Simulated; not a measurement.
**Run report: La3Hg6F, geometry relaxation (part 1 of 2)**

The run: geometry relaxation of La3Hg6F (slab, 10 atoms in the cell). Method and program: DFT PBE, scalar-relativistic, plane waves, PAW, no spin polarisation.

The structure derives from an entry of the Crystallography Open Database. The input holds or restrains some coordinates. Forces given for the steps count only the free coordinates. It belongs to a series of runs on one base structure; here: F over the place (2/4, 0/4) of the surface cell, its height relaxed. Figures and captions count atoms from 1; the log counts them from 0 in places.

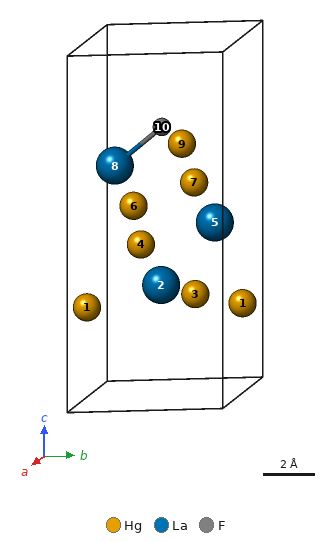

Fig. 1: The input geometry (ball-and-stick view of the cell of the calculation, with the vacuum cut short, seen slightly off an axis; atoms are numbered from 1 in the order of the input). An atom can appear more than once, as a periodic image.

Summary:

```json
{"quantity": "outcome", "value": "converged under the restraints of the input"}
{"quantity": "electrons treated", "value": "160"}
{"quantity": "free energy", "value": "−102441.9738 eV"}
{"quantity": "work function, top face", "value": "4.32 eV"}
{"quantity": "work function, bottom face", "value": "3.45 eV"}
{"quantity": "Fermi energy", "value": "2.193 eV"}
{"quantity": "gap on the k-point mesh", "value": "none (metallic)"}
{"quantity": "final volume", "value": "739.45 Å³"}
{"quantity": "work function (upper face)", "value": "4.32 eV"}
{"quantity": "largest force (length of the vector) at the end, held atoms and coordinates included", "value": "1.454 eV/Å"}
{"quantity": "hardware", "value": "4 threads of Arm Neoverse V2, 24 GiB of memory available, shared host"}
{"quantity": "wall time", "value": "2.4 min (CPU time 9.5 min)"}
{"quantity": "peak memory", "value": "2.2 GiB"}
```

Spin–orbit coupling is left out, which matters for Hg.

Input file:
```yaml
crystal:
  lattice:
    - [5.0975928362, 0.0, 0.0]
    - [-2.5487964181, 5.6891591591, 0.0]
    - [0.0, 0.0, 25.4974550954]
  atoms:
    - { symbol: Hg, position: [0.4991074048, 0.9982148097, 0.3333666034] }
    - { symbol: La, position: [0.1989314521, 0.3978629042, 0.3515695805] }
    - { symbol: Hg, position: [0.8987554993, 0.7975109986, 0.3697725578] }
    - { symbol: Hg, position: [0.698038857, 0.3960777139, 0.4425774224] }
    - { symbol: La, position: [0.3975825888, 0.7939582209, 0.4602100592] }
    - { symbol: Hg, position: [0.0975947961, 0.1944524778, 0.4759415173] }
    - { symbol: Hg, position: [0.8967947963, 0.7893877201, 0.5505352838] }
    - { symbol: La, position: [0.6031426696, 0.2042494969, 0.5666337872] }
    - { symbol: Hg, position: [0.2777493702, 0.5514323673, 0.5832261276] }
    - { symbol: F, position: [0.7777493702, 0.5514323673, 0.6357803922] }
basis:
  ecutwfc: 420
kpoints:
  mp_grid: { grid: [6, 5, 1] }
hamiltonian:
  xc: pbe
scf:
  occupations: { method: gaussian, width: 0.1 }
output:
  forces: true
  eigenvalues: true
  write_density: true
  write_potential: true
  elf: true
  volumetric_format: npy
relax:
  adjacent_minimum: "off"
  f_tol: 0.02
  max_steps: 25
  constraints: [{ sites: [0, 1, 2, 3, 4, 5, 6, 7, 8] }, { site: 9, fix: xy }]
efield:
  axis: 3
  dipole_correction: true
  ramp_width: 0.04
```

Command:
```bash
dft run input.yaml --threads 4 --pin off --max-ram 10240MiB --backend cpu --events-out ev --progress --plain --runs-dir out
```

Output:
```
Engine: dft, aarch64-unknown-linux-gnu
Pseudopotentials: kind: paw
Pseudopotential: Hg, paw, valence charge 20, recommended cutoff 420 eV (normal), Hg.paw
Pseudopotential: La, paw, valence charge 11, recommended cutoff 420 eV (normal), La.paw
Pseudopotential: F, paw, valence charge 7, recommended cutoff 420 eV (normal), F.paw
Functional definition: PBE
  parameter kappa = 0.804
  parameter beta = 0.06672455060314922
  exchange = pbe_x(kappa = kappa, mu = beta*pi^2/3)
  correlation = pbe_c(beta = beta)
Crystal: 10 atoms, lattice volume = 739.452 Å³
Basis set: ecut = 420 eV, 14499 PW (Γ), exchange–correlation on 72×90×360 points (8 copies of the dense FFT grid, shifted against one another)
Bands: 96, of which v1, the nominal top of the filled ones, is band 80 counted from 1 (79 counted from 0)
Symmetry: 1 space group operations
Space group: P1 (ITA 1), of the structure as read, at distance tolerance 9.0e-5 Å
k-points: 16 of 30 (time reversal used)
Non-local potential: Hg, projectors of the file, l = 0: 3, l = 1: 2, l = 2: 2, l = 3: 1
Non-local potential: La, projectors of the file, l = 0: 3, l = 1: 2, l = 2: 2, l = 3: 3
Non-local potential: F, projectors of the file, l = 0: 2, l = 1: 2, l = 2: 1
PAW form: soft (Blöchl's): semilocal exchange-correlation on the pseudo side does not see the compensation charge
PAW one-centre angular grid: Hg, 590 points (default); XC on 64 Gauss nodes
PAW one-centre angular grid: La, 590 points (default); XC on 64 Gauss nodes
PAW one-centre angular grid: F, 110 points (default); XC on 64 Gauss nodes
Initial density: superposition of atomic densities (neutral atoms: chi_scale 0, normalization atom), corrected by the library's trained network
Initial wavefunctions: pseudopotential atomic-orbital guess
Functional: x = pbe(κ = 0.804, μ = 0.2195149727645171), c = pbe(β = 0.06672455060314922)
SCF iter   1: F=—  HF=-102441.961019 eV  |F-HF|=—  |Δ(HF+E_count)|=         —  Δρ=3.25e-3  dr2=1.04e0  ethr=1.77e-3  p=-0.193 e·Å  D=-4.71e-2 V/Å  ΔV_dip=1.20 eV  dr2_dipole=3.24e-1  V_vac-E_F(+/−)=4.64/3.44 eV  ⟨swp⟩=9.2  Hψ=6915  notcnv=0
efield: sawtooth ramp at fractional position 0.9646 (placed from the atoms, in the widest stretch of the axis that holds none; the zero of the levels goes with the place), width 0.0400; the density the first Hamiltonian is built on has a dipole p = -0.193 e·Å; the dipole correction subtracts the counter field D = -4.71e-2 V/Å, which shifts the + side's vacuum level by +1.20 eV against the − side's; the planar-averaged density in the ramp window peaks in size at 3.6e-6 e/Å³
preconditioner: auto → LDOS  [metal: Δε(μ)=0.013 eV  Ē_g=9.098 eV  σ=0.100 eV  W_gap=0.08  n_scr=110 (ndim 8)  ℏωp=14.1 eV  f_vac=0.616  D(μ)=12.88/eV (n_scr^D=72)  β→1.0]
SCF iter   2: F=—  HF=-102441.935798 eV  |F-HF|=—  |Δ(HF+E_count)|=   2.52e-2  Δρ=1.43e-3  dr2=7.32e-2  ethr=6.51e-4  p=-0.205 e·Å  D=-5.02e-2 V/Å  ΔV_dip=1.28 eV  dr2_dipole=1.42e-2  V_vac-E_F(+/−)=4.69/3.40 eV  ⟨swp⟩=2.1  Hψ=1877  notcnv=0  defer=129
SCF iter   3: F=—  HF=-102441.934713 eV  |F-HF|=—  |Δ(HF+E_count)|=   1.08e-3  Δρ=9.83e-4  dr2=1.59e-2  ethr=4.57e-5  p=-0.206 e·Å  D=-5.04e-2 V/Å  ΔV_dip=1.28 eV  dr2_dipole=1.90e-3  V_vac-E_F(+/−)=4.71/3.43 eV  ⟨swp⟩=3.4  Hψ=2500  notcnv=0  defer=129
SCF iter   4: F=—  HF=-102441.933112 eV  |F-HF|=—  |Δ(HF+E_count)|=   1.60e-3  Δρ=3.25e-4  dr2=1.75e-3  ethr=9.94e-6  p=-0.206 e·Å  D=-5.03e-2 V/Å  ΔV_dip=1.28 eV  dr2_dipole=4.87e-6  V_vac-E_F(+/−)=4.72/3.43 eV  ⟨swp⟩=2.1  Hψ=2438  notcnv=0  defer=115
SCF iter   5: F=—  HF=-102441.932970 eV  |F-HF|=—  |Δ(HF+E_count)|=   1.42e-4  Δρ=1.36e-4  dr2=2.33e-4  ethr=1.10e-6  p=-0.205 e·Å  D=-5.02e-2 V/Å  ΔV_dip=1.28 eV  dr2_dipole=1.01e-5  V_vac-E_F(+/−)=4.72/3.44 eV  ⟨swp⟩=2.7  Hψ=2495  notcnv=0  defer=87
SCF iter   6: F=—  HF=-102441.932956 eV  |F-HF|=—  |Δ(HF+E_count)|=   1.32e-5  Δρ=4.91e-5  dr2=3.39e-5  ethr=1.46e-7  p=-0.205 e·Å  D=-5.01e-2 V/Å  ΔV_dip=1.28 eV  dr2_dipole=9.49e-7  V_vac-E_F(+/−)=4.72/3.45 eV  ⟨swp⟩=2.1  Hψ=2349  notcnv=0  defer=86
SCF iter   7: F=-102441.932953 eV  HF=-102441.932957 eV  |F-HF|=4.69e-6  |Δ(HF+E_count)|=   8.25e-7  Δρ=2.06e-5  dr2=7.97e-6  ethr=6.25e-9  p=-0.204 e·Å  D=-5.00e-2 V/Å  ΔV_dip=1.28 eV  dr2_dipole=3.71e-7  V_vac-E_F(+/−)=4.72/3.45 eV  ⟨swp⟩=26.7  Hψ=18937  notcnv=0
SCF 1 converged in 7 iterations: F = -102441.932953 eV  dr2 = 7.97e-6
  greatest PAW one-centre occupation: 1.000 electrons in one spin orbital (limit 2), on the Hg atom at site 3 (counted from 0), in its partial waves of l = 0
relax step   1: F+E_penalty+E_count = -102441.93295252 eV  Δ(F+E_penalty+E_count) = +0.000e0 eV  max|allowed force component| = 5.600e-1 eV/Å  Δτ_max = 0.0000 Å  (7 SCF iters, dr2 threshold 1.00e-5 eV, accepted)
Initial density: handed on by an earlier stage of this run
Initial wavefunctions: those handed on with the density
iter 1 solved again at ethr=1.18e-4 eV; its pass at ethr=3.10e-3 eV (dr2=1.88e-1 eV) is discarded
SCF iter   1: F=—  HF=-102442.009348 eV  |F-HF|=—  |Δ(HF+E_count)|=         —  Δρ=2.69e-3  dr2=1.85e-1  ethr=1.18e-4  p=-0.204 e·Å  D=-5.00e-2 V/Å  ΔV_dip=1.28 eV  dr2_dipole=5.92e-2  V_vac-E_F(+/−)=4.70/3.43 eV  ⟨swp⟩=1.9  Hψ=4135  notcnv=0  defer=85
efield: sawtooth ramp at fractional position 0.9646 (handed on by an earlier solve), width 0.0400; the density the first Hamiltonian is built on has a dipole p = -0.204 e·Å; the dipole correction subtracts the counter field D = -5.00e-2 V/Å, which shifts the + side's vacuum level by +1.28 eV against the − side's; the planar-averaged density in the ramp window peaks in size at 4.2e-6 e/Å³
preconditioner: auto → LDOS  [metal: Δε(μ)=0.026 eV  Ē_g=9.115 eV  σ=0.100 eV  W_gap=0.14  n_scr=110 (ndim 8)  ℏωp=14.1 eV  f_vac=0.618  D(μ)=12.37/eV (n_scr^D=72)  β→1.0]
SCF iter   2: F=—  HF=-102441.968935 eV  |F-HF|=—  |Δ(HF+E_count)|=   4.04e-2  Δρ=1.55e-3  dr2=1.41e-2  ethr=1.15e-4  p=-0.125 e·Å  D=-3.06e-2 V/Å  ΔV_dip=0.78 eV  dr2_dipole=9.64e-5  V_vac-E_F(+/−)=4.23/3.45 eV  ⟨swp⟩=2.2  Hψ=2400  notcnv=0  defer=85
SCF iter   3: F=—  HF=-102441.966851 eV  |F-HF|=—  |Δ(HF+E_count)|=   2.08e-3  Δρ=5.25e-4  dr2=3.87e-3  ethr=8.83e-6  p=-0.126 e·Å  D=-3.08e-2 V/Å  ΔV_dip=0.79 eV  dr2_dipole=2.46e-4  V_vac-E_F(+/−)=4.24/3.45 eV  ⟨swp⟩=2.1  Hψ=2749  notcnv=0  defer=74
SCF iter   4: F=—  HF=-102441.966617 eV  |F-HF|=—  |Δ(HF+E_count)|=   2.35e-4  Δρ=2.20e-4  dr2=5.32e-4  ethr=2.42e-6  p=-0.121 e·Å  D=-2.96e-2 V/Å  ΔV_dip=0.75 eV  dr2_dipole=6.70e-6  V_vac-E_F(+/−)=4.20/3.45 eV  ⟨swp⟩=2.0  Hψ=2435  notcnv=0  defer=74
SCF iter   5: F=—  HF=-102441.966629 eV  |F-HF|=—  |Δ(HF+E_count)|=   1.19e-5  Δρ=6.98e-5  dr2=9.23e-5  ethr=3.32e-7  p=-0.119 e·Å  D=-2.90e-2 V/Å  ΔV_dip=0.74 eV  dr2_dipole=2.13e-6  V_vac-E_F(+/−)=4.19/3.45 eV  ⟨swp⟩=2.1  Hψ=2477  notcnv=0  defer=74
SCF iter   6: F=—  HF=-102441.966662 eV  |F-HF|=—  |Δ(HF+E_count)|=   3.31e-5  Δρ=4.17e-5  dr2=2.67e-5  ethr=1.22e-8  p=-0.118 e·Å  D=-2.88e-2 V/Å  ΔV_dip=0.73 eV  dr2_dipole=8.55e-7  V_vac-E_F(+/−)=4.19/3.45 eV  ⟨swp⟩=27.0  Hψ=18858  notcnv=0
SCF iter   7: F=-102441.966669 eV  HF=-102441.966671 eV  |F-HF|=1.72e-6  |Δ(HF+E_count)|=   9.22e-6  Δρ=1.09e-5  dr2=2.89e-6  ethr=1.22e-8  p=-0.117 e·Å  D=-2.87e-2 V/Å  ΔV_dip=0.73 eV  dr2_dipole=2.36e-7  V_vac-E_F(+/−)=4.18/3.45 eV  ⟨swp⟩=17.1  Hψ=16551  notcnv=0
SCF 2 converged in 7 iterations: F = -102441.966669 eV  dr2 = 2.89e-6
relax step   2: F+E_penalty+E_count = -102441.96666926 eV  Δ(F+E_penalty+E_count) = -3.372e-2 eV  max|allowed force component| = 2.623e-1 eV/Å  Δτ_max = 0.1950 Å  (7 SCF iters, dr2 threshold 1.96e-5 eV, accepted)
SCF iter   1: F=—  HF=-102441.977203 eV  |F-HF|=—  |Δ(HF+E_count)|=         —  Δρ=8.20e-4  dr2=1.63e-2  ethr=8.13e-5  p=-0.117 e·Å  D=-2.87e-2 V/Å  ΔV_dip=0.73 eV  dr2_dipole=4.81e-3  V_vac-E_F(+/−)=4.19/3.46 eV  ⟨swp⟩=2.0  Hψ=2836  notcnv=0  defer=4
efield: sawtooth ramp at fractional position 0.9646 (handed on by an earlier solve), width 0.0400; the density the first Hamiltonian is built on has a dipole p = -0.117 e·Å; the dipole correction subtracts the counter field D = -2.87e-2 V/Å, which shifts the + side's vacuum level by +0.73 eV against the − side's; the planar-averaged density in the ramp window peaks in size at 4.4e-6 e/Å³
preconditioner: auto → LDOS  [metal: Δε(μ)=0.027 eV  Ē_g=8.851 eV  σ=0.100 eV  W_gap=0.15  n_scr=110 (ndim 8)  ℏωp=13.9 eV  f_vac=0.618  D(μ)=12.78/eV (n_scr^D=72)  β→1.0]
SCF iter   2: F=—  HF=-102441.973703 eV  |F-HF|=—  |Δ(HF+E_count)|=   3.50e-3  Δρ=4.59e-4  dr2=1.36e-3  ethr=1.02e-5  p=-0.134 e·Å  D=-3.29e-2 V/Å  ΔV_dip=0.84 eV  dr2_dipole=1.32e-4  V_vac-E_F(+/−)=4.29/3.45 eV  ⟨swp⟩=2.0  Hψ=2626  notcnv=0  defer=8
SCF iter   3: F=—  HF=-102441.973793 eV  |F-HF|=—  |Δ(HF+E_count)|=   9.05e-5  Δρ=2.11e-4  dr2=4.24e-4  ethr=8.52e-7  p=-0.136 e·Å  D=-3.33e-2 V/Å  ΔV_dip=0.85 eV  dr2_dipole=2.50e-5  V_vac-E_F(+/−)=4.30/3.45 eV  ⟨swp⟩=2.8  Hψ=2294  notcnv=0  defer=8
SCF iter   4: F=—  HF=-102441.973739 eV  |F-HF|=—  |Δ(HF+E_count)|=   5.37e-5  Δρ=5.86e-5  dr2=3.64e-5  ethr=2.65e-7  p=-0.138 e·Å  D=-3.38e-2 V/Å  ΔV_dip=0.86 eV  dr2_dipole=2.95e-7  V_vac-E_F(+/−)=4.31/3.45 eV  ⟨swp⟩=2.3  Hψ=2432  notcnv=0  defer=8
SCF iter   5: F=—  HF=-102441.973762 eV  |F-HF|=—  |Δ(HF+E_count)|=   2.31e-5  Δρ=2.06e-5  dr2=8.78e-6  ethr=2.28e-8  p=-0.139 e·Å  D=-3.39e-2 V/Å  ΔV_dip=0.86 eV  dr2_dipole=6.75e-7  V_vac-E_F(+/−)=4.32/3.45 eV  ⟨swp⟩=2.8  Hψ=2497  notcnv=0  defer=8
SCF iter   6: F=-102441.973769 eV  HF=-102441.973770 eV  |F-HF|=5.70e-7  |Δ(HF+E_count)|=   7.06e-6  Δρ=1.13e-5  dr2=2.06e-6  ethr=2.69e-9  p=-0.139 e·Å  D=-3.40e-2 V/Å  ΔV_dip=0.87 eV  dr2_dipole=2.31e-7  V_vac-E_F(+/−)=4.32/3.45 eV  ⟨swp⟩=22.9  Hψ=16080  notcnv=0
SCF 3 converged in 6 iterations: F = -102441.973769 eV  dr2 = 2.06e-6
  Residual-converged pass: ⟨swp⟩=1.1  Hψ=1602  notcnv=0  max |occ|·‖R‖ = 7.0e-9 eV (tolerance 1.0e-8 eV)  dr2=2.06e-6  dr2_onsite=3.93e-8  max |Δocc| = 4.9e-11
relax step   3: F+E_penalty+E_count = -102441.97376898 eV  Δ(F+E_penalty+E_count) = -7.100e-3 eV  max|allowed force component| = 1.566e-2 eV/Å  Δτ_max = 0.0518 Å  (6 SCF iters, dr2 threshold 4.30e-6 eV, accepted)
iter 1 solved again at ethr=1.28e-9 eV; its pass at ethr=3.10e-3 eV (dr2=2.05e-6 eV) is discarded
SCF iter   1: F=—  HF=-102441.973754 eV  |F-HF|=—  |Δ(HF+E_count)|=         —  Δρ=1.13e-5  dr2=2.05e-6  ethr=1.28e-9  p=-0.139 e·Å  D=-3.40e-2 V/Å  ΔV_dip=0.87 eV  dr2_dipole=2.31e-7  V_vac-E_F(+/−)=4.32/3.45 eV  ⟨swp⟩=1.0  Hψ=3680  notcnv=0
efield: sawtooth ramp at fractional position 0.9646 (handed on by an earlier solve), width 0.0400; the density the first Hamiltonian is built on has a dipole p = -0.139 e·Å; the dipole correction subtracts the counter field D = -3.40e-2 V/Å, which shifts the + side's vacuum level by +0.87 eV against the − side's; the planar-averaged density in the ramp window peaks in size at 4.4e-6 e/Å³
preconditioner: auto → LDOS  [metal: Δε(μ)=0.027 eV  Ē_g=8.843 eV  σ=0.100 eV  W_gap=0.15  n_scr=110 (ndim 8)  ℏωp=13.9 eV  f_vac=0.618  D(μ)=12.70/eV (n_scr^D=72)  β→1.0]
SCF iter   2: F=—  HF=-102441.973770 eV  |F-HF|=—  |Δ(HF+E_count)|=   1.60e-5  Δρ=5.94e-6  dr2=4.76e-7  ethr=1.28e-9  p=-0.139 e·Å  D=-3.40e-2 V/Å  ΔV_dip=0.87 eV  dr2_dipole=4.78e-8  V_vac-E_F(+/−)=4.32/3.45 eV  ⟨swp⟩=3.0  Hψ=2316  notcnv=0
SCF iter   3: F=—  HF=-102441.973771 eV  |F-HF|=—  |Δ(HF+E_count)|=   4.83e-7  Δρ=4.59e-6  dr2=2.29e-7  ethr=2.98e-10  p=-0.139 e·Å  D=-3.40e-2 V/Å  ΔV_dip=0.87 eV  dr2_dipole=1.23e-8  V_vac-E_F(+/−)=4.32/3.45 eV  ⟨swp⟩=2.0  Hψ=2645  notcnv=0
SCF iter   4: F=-102441.973771 eV  HF=-102441.973771 eV  |F-HF|=2.03e-8  |Δ(HF+E_count)|=   3.23e-9  Δρ=7.76e-7  dr2=9.85e-9  ethr=6.25e-11  p=-0.139 e·Å  D=-3.40e-2 V/Å  ΔV_dip=0.87 eV  dr2_dipole=9.93e-10  V_vac-E_F(+/−)=4.32/3.45 eV  ⟨swp⟩=10.8  Hψ=12680  notcnv=0
SCF 4 converged in 4 iterations: F = -102441.973771 eV  dr2 = 9.85e-9
relax step   4: F+E_penalty+E_count = -102441.97377079 eV  Δ(F+E_penalty+E_count) = -1.803e-6 eV  max|allowed force component| = 1.533e-2 eV/Å  Δτ_max = 0.0000 Å  (4 SCF iters, accepted)
```

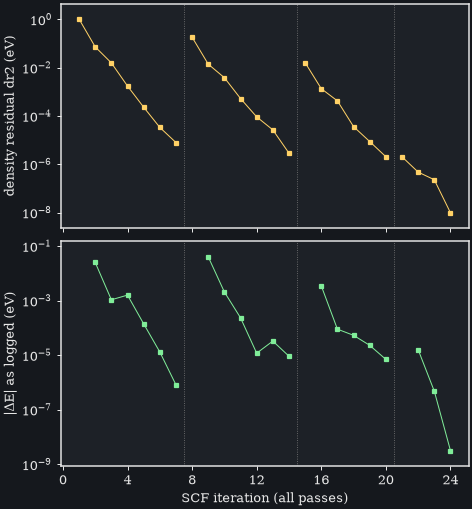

Fig. 2: Convergence of the self-consistent field: density residual dr2 and size of the energy change against the SCF iteration. The dotted lines part the SCF passes of the relaxation: geometry steps, rejected trials and re-solves on a re-selected basis. The passes take 7, 7, 6 and 4 iterations.

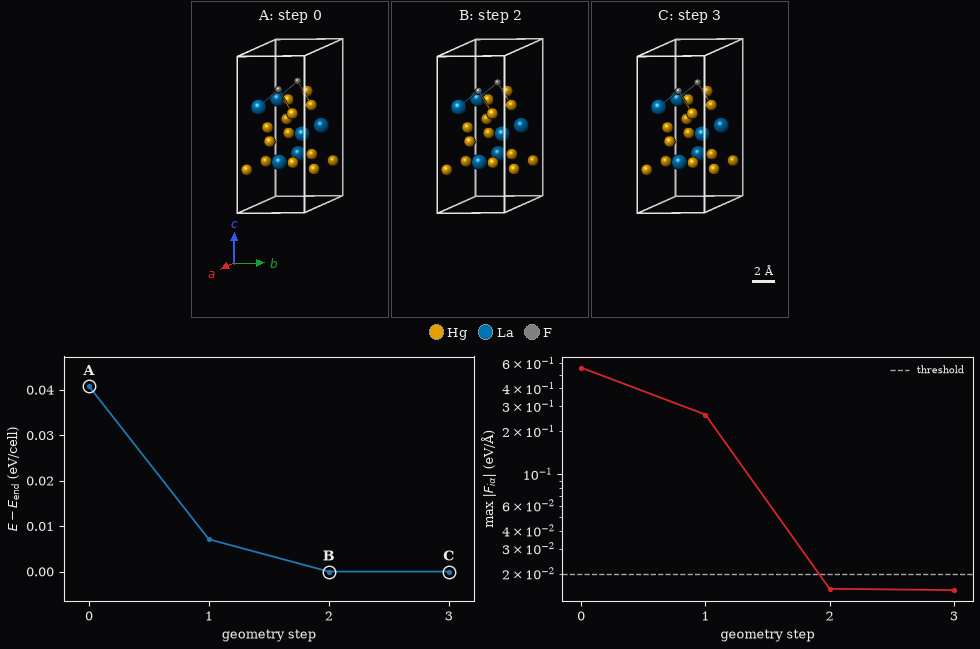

Fig. 3: Frames of the restrained relaxation (ball-and-stick view of the 2 × 1 repeat of the cell, with the vacuum cut short, seen slightly off an axis) above the curves, on which the letters mark them (the first geometry is step 0 here and step 1 in the log).
